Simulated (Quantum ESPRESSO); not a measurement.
# Where the states of TaSeS monolayer lie

TaSeS monolayer; a = 3.433 Å in the plane. A PBEsol calculation by Quantum ESPRESSO (a plane-wave cutoff of 544 eV and 12 × 12 × 1 k-points). The curves are smoothed (Gaussian, σ = 0.18 eV). Zero is the Fermi level.

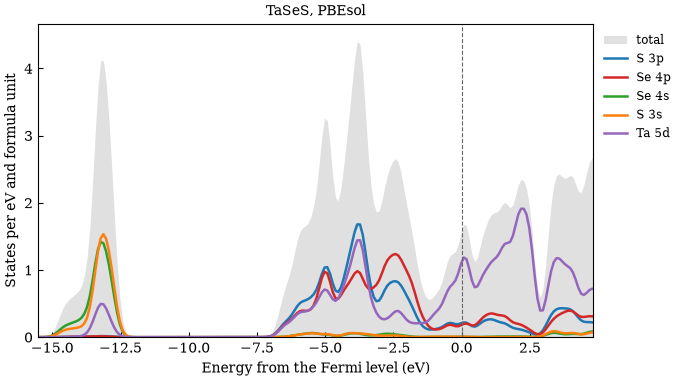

At the Fermi level lie 1.7 states per eV and formula unit, mostly Ta 5d (71 %) with S 3p (13 %) and Se 4p (11 %). From the Fermi level filled states run without a break down to −6.9 eV; the lowest 1 eV of this range is a mix of S 3p (31 %), Se 4p (26 %) and Ta 5d (25 %).

Spin–orbit coupling is left out; with Ta it would split and shift some states.

Wall times in the study that this comes from, which may hold more runs than are used here (TaSeS, 3 atoms, k-mesh 12×12×1, cutoff 544.2 eV), all on 4 MPI ranks of Intel Xeon 6975P-C (Granite Rapids), shared host:

| program | run | level | wall time |
| --- | --- | --- | --- |
| Quantum ESPRESSO's pw.x | SCF | PBEsol, spin-polarised | 80 s |
| Quantum ESPRESSO's projwfc.x | projections | PBEsol | 2.1 s |

Each time is that of one step. Some steps read the files of earlier runs, which need not all be listed here.

[This study's Quantum ESPRESSO runs used version 7.5.]
